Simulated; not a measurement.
**Run report: ThIrSi, single-point calculation**

ThIrSi (6 atoms in the cell), computed with DFT, PBE, plane waves, PAW, no spin polarisation.

The structure derives from a Materials Project entry. Some settings of this run were made unusual or wrong on purpose. Figures and captions count atoms from 1; the log counts them from 0 in places.

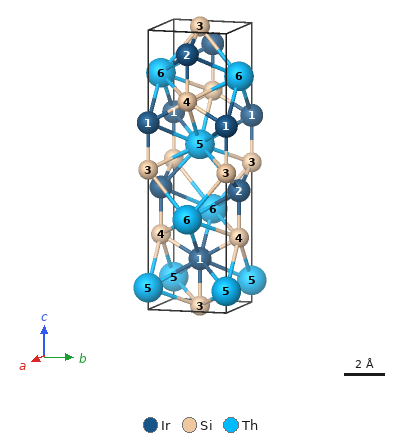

The structure as given in the input (ball-and-stick view of the cell 2 times as large as that of the calculation, set on its symmetry axes, seen slightly off an axis; atoms are numbered from 1 in the order of the input). Near neighbours in the crystal (not all of them lie inside the picture): Ir has 3 Si at 2.40 to 2.43 Å and 6 Th at 3.10 to 3.24 Å; Si has 3 Ir at 2.40 to 2.43 Å and 6 Th at 3.17 to 3.25 Å; Th has 6 Ir at 3.10 to 3.24 Å and 6 Si at 3.17 to 3.25 Å.

**Input file**
```yaml
crystal:
  lattice:
    - [-2.0947849056, 2.0947849056, 7.1995234566]
    - [2.0947849056, -2.0947849056, 7.1995234566]
    - [2.0947849056, 2.0947849056, -7.1995234566]
  atoms:
    - { symbol: Ir, position: [0.6687813454, 0.6687813454, 0.0] }
    - { symbol: Ir, position: [0.4187813454, 0.9187813454, 0.5] }
    - { symbol: Si, position: [0.5003065069, 0.5003065069, 0.0] }
    - { symbol: Si, position: [0.2503065069, 0.7503065069, 0.5] }
    - { symbol: Th, position: [0.0779121478, 0.0779121478, 0.0] }
    - { symbol: Th, position: [0.8279121478, 0.3279121478, 0.5] }
basis:
  ecutwfc: 420
  ecutrho_ratio: 4
kpoints:
  mp_grid: { grid: [8, 8, 8] }
hamiltonian:
  xc: pbe
scf:
  occupations: { method: fixed }
  max_iter: 100
output:
  forces: true
  stress: true
```

Run on 8 threads of Arm Neoverse V1, 24 GiB of memory available, shared host.

Run as:
```bash
dft run input.yaml --threads 8 --pin off --max-ram 12288MiB --backend cpu --events-out ev --progress --plain --runs-dir out
```

**What the program printed**
```
basis.fft_grid_basis auto: the FFT boxes are laid along the combinations [[1, 0, 1], [0, 1, 1], [0, 0, 1]] of the cell's own vectors, 4.190, 4.190 and 7.785 Å long. The dense box has 30×30×54 points. Along the cell's own vectors, as sized, it would have 54×54×54, 3.24 times as many. Of the 8 symmetry operations that the crystal satisfies within crystal.symmetry.tolerance (time reversal apart; of a slab, those that keep its plane) the dense box along the cell's own vectors carries 8, and the one as laid loses 6 of those. basis.fft_grid_basis: typed keeps the cell's own vectors: state it where this run's energies or levels are differenced outside the engine with another run's, or held beside a run that keeps those vectors.
Engine: dft, aarch64-unknown-linux-gnu
Pseudopotentials: kind: paw
Pseudopotential: Ir, paw, valence charge 17, recommended cutoff 420 eV (normal), Ir.paw
Pseudopotential: Si, paw, valence charge 4, recommended cutoff 420 eV (normal), Si.paw
Pseudopotential: Th, paw, valence charge 12, recommended cutoff 420 eV (normal), Th.paw
Functional definition: PBE
  parameter kappa = 0.804
  parameter beta = 0.06672455060314922
  exchange = pbe_x(kappa = kappa, mu = beta*pi^2/3)
  correlation = pbe_c(beta = beta)
Crystal: 6 atoms, lattice volume = 126.370 Å³
Basis set: ecut = 420 eV, 2437 PW (Γ), FFT grids on a1+a3, a2+a3, a3, exchange–correlation on 60×60×108 points (8 copies of the dense FFT grid, shifted against one another)
Bands: 40, of which v1, the nominal top of the filled ones, is band 33 counted from 1 (32 counted from 0)
Symmetry: 8 space group operations
Space group: I41md (ITA 109), of the structure as read, at distance tolerance 5.0e-5 Å
k-points: 59 of 512 (time reversal used)
Non-local potential: Ir, projectors of the file, l = 0: 3, l = 1: 2, l = 2: 2, l = 3: 1
Non-local potential: Si, projectors of the file, l = 0: 2, l = 1: 2, l = 2: 2
Non-local potential: Th, projectors of the file, l = 0: 3, l = 1: 2, l = 2: 2, l = 3: 3
PAW form: soft (Blöchl's): semilocal exchange-correlation on the pseudo side does not see the compensation charge
PAW one-centre angular grid: Ir, 590 points (default); XC on 64 Gauss nodes
PAW one-centre angular grid: Si, 110 points (default); XC on 64 Gauss nodes
PAW one-centre angular grid: Th, 590 points (default); XC on 64 Gauss nodes
Initial density: superposition of atomic densities (neutral atoms: chi_scale 0, normalization atom), corrected by the library's trained network
Initial wavefunctions: pseudopotential atomic-orbital guess
Functional: x = pbe(κ = 0.804, μ = 0.2195149727645171), c = pbe(β = 0.06672455060314922)
SCF iter   1: F=—  HF=-51615.459107 eV  |F-HF|=—  |Δ(HF+E_count)|=         —  Δρ=5.85e-3  dr2=2.97e-2  ethr=1.77e-3  ⟨swp⟩=4.7  Hψ=8193  notcnv=0  defer=267
preconditioner: auto → Resta (q_TF=auto, 2.448 Å⁻¹)  ε∞=8.1  [insulator: Δε(μ)=0.000 eV  Ē_g=8.391 eV  n_scr=32 (ndim 8)  ℏωp=22.4 eV  f_vac=0.000  ε∞_Penn≈8.1]
SCF iter   2: F=—  HF=-51615.458030 eV  |F-HF|=—  |Δ(HF+E_count)|=   1.08e-3  Δρ=3.26e-3  dr2=9.52e-3  ethr=4.50e-5  ⟨swp⟩=3.1  Hψ=4230  notcnv=0  defer=290
SCF iter   3: F=—  HF=-51615.458504 eV  |F-HF|=—  |Δ(HF+E_count)|=   4.74e-4  Δρ=1.79e-3  dr2=7.53e-3  ethr=1.44e-5  ⟨swp⟩=2.9  Hψ=3749  notcnv=0  defer=294
SCF iter   4: F=—  HF=-51615.457474 eV  |F-HF|=—  |Δ(HF+E_count)|=   1.03e-3  Δρ=3.33e-4  dr2=1.42e-4  ethr=1.14e-5  ⟨swp⟩=2.0  Hψ=3153  notcnv=0  defer=288
SCF iter   5: F=—  HF=-51615.457486 eV  |F-HF|=—  |Δ(HF+E_count)|=   1.18e-5  Δρ=9.63e-5  dr2=1.07e-5  ethr=2.16e-7  ⟨swp⟩=2.1  Hψ=3209  notcnv=0  defer=271
SCF iter   6: F=—  HF=-51615.457501 eV  |F-HF|=—  |Δ(HF+E_count)|=   1.49e-5  Δρ=2.09e-5  dr2=4.69e-7  ethr=1.62e-8  ⟨swp⟩=2.5  Hψ=3613  notcnv=0  defer=239
SCF iter   7: F=-51615.457501 eV  HF=-51615.457501 eV  |F-HF|=8.53e-9  |Δ(HF+E_count)|=   7.62e-8  Δρ=4.03e-6  dr2=2.31e-8  ethr=1.91e-10  ⟨swp⟩=16.1  Hψ=12012  notcnv=0
WARN: a fill by count may have filled part of one level: at k-index 0 the highest filled band, 16.103346 eV, and the lowest empty band, 16.103346 eV, stand 3.553e-15 eV apart, within the solve's uncertainty, 3.555e-4 eV. If they are one level, whatever splits it, however little, can move the result. A smearing (`scf.occupations.method` with a `width`) well over the split that the run's distortions make, where the deck can take one, can fill the level evenly. On an open shell (a free atom, a radical) an even fill, a smearing's or one that the run's symmetry operations hold, can lie tenths of an eV above a state that splits the level, and an energy difference taken against it is then off by as much. To look for that state on an open shell, re-run with `crystal.symmetry.detect: false`, without `crystal.symmetry.time_reversal: true` (on a non-collinear deck from a starting moment too), where the deck allows it, and compare the energies; that run can end on one of several states, or fail to converge. If the gap is true, a tighter SCF threshold (`scf.convergence.dr2_threshold`, or `saddle.dr2_threshold`, `phonons.dr2_threshold` by `fd` or `hamiltonian.hubbard.lr.dr2_threshold` where that key governs the SCF) lowers that uncertainty; where it stays it is the eigensolver's: a larger `scf.n_extra_bands` or, on support functions, `scf.eigensolver.kind: davidson` lowers it. See `scf.occupations.method`, Limitations, in the input reference
SCF 1 converged in 7 iterations: F = -51615.457501 eV  dr2 = 2.31e-8
  greatest PAW one-centre occupation: 1.000 electrons in one spin orbital (limit 2), on the Ir atom at site 1 (counted from 0), in its partial waves of l = 0
SCF converged after 7 iterations
Free energy (F): -51615.457501 eV
Harris-Foulkes:  -51615.457501 eV  (|F-HF|=8.53e-9)
Internal energy: -51615.457501 eV  (E = F + TS)
E sigma→0 (E₀):  -51615.457501 eV
Fermi energy:    16.103346 eV
--- Per-component energies (eV) ---
  E_band       = -395.386227
  E_kinetic    = 1781.861408
  E_local      = -4552.546327  (includes V_loc(G=0)·N_el)
  E_nonlocal   = 514.675907
  E_hartree    = 1737.799337
  E_xc         = -1426.734998
  E_vxc        = -1052.184249  (∫ρ·V_xc dr)
  E_paw        = -43570.012560  (= ΣΔE_a)
  E_vpaw       = -562.781758  (= ΣTr[D̂ρ^β])
  E_aug_tail   = 0.000129  (compensation charges beyond the density's cutoff)
  E_ewald      = -6100.500395
  E_smearing   = -0.000000  (= −TS)
  E_closure    = 0.000000  (closes the sum)
  Σ components = -51615.457501   (vs F -51615.457501, Δ=0.00e0)
--- Forces (eV/Å), atoms counted from 1 ---
  atom   1  Ir     0.00000000    -0.00000000     0.39022552
  atom   2  Ir     0.00000000     0.00000000     0.39022552
  atom   3  Si    -0.00000000     0.00000000    -0.09646262
  atom   4  Si     0.00000000     0.00000000    -0.09646262
  atom   5  Th     0.00000000     0.00000000    -0.29377257
  atom   6  Th     0.00000000    -0.00000000    -0.29377257
  max |Σ_I F_I| component: 1.93e-5 eV/Å
--- Stress (GPa, compression-positive) ---
        0.594723       0.000000       0.000000
        0.000000       0.594723       0.000000
        0.000000       0.000000      -0.040137
  P = ⅓ Tr σ = 0.3831 GPa (3.831 kbar)
--- Band table (eV; the first three rows and the last of 59) ---
  k-point 0: bands = ["-76.0282", "-76.0282", "-33.0081", "-33.0081", "-32.9727", "-32.9678", "-32.8684", "-32.8684", "-23.6352", "-23.6096", "-2.0352", "-1.4915", "-1.4915", "-1.4544", "-1.4544", "-1.4157", "5.8175", "7.8102", "10.2416", "10.9582", "11.7806", "11.7806", "11.9149", "12.2937", "12.7826", "12.7907", "12.7907", "13.1359", "13.4258", "15.1074", "15.1074", "15.5464", "16.1033", "16.1033", "16.1400", "16.1614", "17.6205", "17.6205", "18.0054", "18.0528"]
  k-point 1: bands = ["-76.0282", "-76.0282", "-33.0085", "-33.0085", "-32.9724", "-32.9679", "-32.8688", "-32.8687", "-23.6304", "-23.6078", "-1.9885", "-1.5646", "-1.5476", "-1.5422", "-1.5050", "-1.4080", "6.2077", "7.8309", "10.4865", "11.0930", "11.4794", "11.6987", "11.9899", "12.2659", "12.6241", "12.8234", "13.0309", "13.1386", "13.3879", "14.4280", "14.9865", "15.7080", "15.7743", "16.1887", "16.3765", "16.4653", "17.5333", "17.6566", "17.9433", "18.0782"]
  k-point 2: bands = ["-76.0282", "-76.0282", "-33.0095", "-33.0095", "-32.9715", "-32.9682", "-32.8696", "-32.8694", "-23.6193", "-23.6038", "-1.8868", "-1.7217", "-1.6830", "-1.6631", "-1.6113", "-1.4277", "6.9785", "7.8333", "10.6755", "11.1188", "11.4698", "11.8084", "11.9161", "12.2282", "12.7079", "12.8551", "12.9869", "13.2860", "13.8560", "14.1873", "14.4236", "15.1111", "15.5484", "15.9144", "16.7493", "16.7971", "17.5501", "17.5813", "17.8196", "17.9753"]
  k-point 58: bands = ["-76.0282", "-76.0282", "-33.0081", "-33.0081", "-32.9703", "-32.9703", "-32.8684", "-32.8684", "-23.6224", "-23.6224", "-1.7446", "-1.7446", "-1.5142", "-1.5142", "-1.4311", "-1.4311", "6.7010", "6.7010", "10.6306", "10.6306", "11.6333", "11.6333", "12.2896", "12.2896", "12.9500", "12.9500", "13.0193", "13.0193", "14.1007", "14.1007", "15.0725", "15.0725", "16.0855", "16.0855", "16.4419", "16.4419", "17.7367", "17.7367", "18.0197", "18.0197"]
```

**What the run reported**

| quantity | value |
| --- | --- |
| outcome | converged |
| space group (tolerance 0.01 Å) | I4₁md (109) |
| electrons treated | 66 |
| free energy | −51615.4575 eV |
| Fermi energy | 16.103 eV |
| pressure | 0.38 GPa |
| largest force (length of the vector) | 0.390 eV/Å |
| wall time | 5.3 s (CPU time 40 s) |
| peak memory | 0.67 GiB |

**Diagnosis**

This input holds a deliberate fault: fixed occupations whatever the gap (`scf.occupations`). Fixed occupations are valid only where a gap stays open. The run converged all the same; its numbers are those of the faulty input and shouldn't be used. Notes on the run: filled and empty bands overlap.
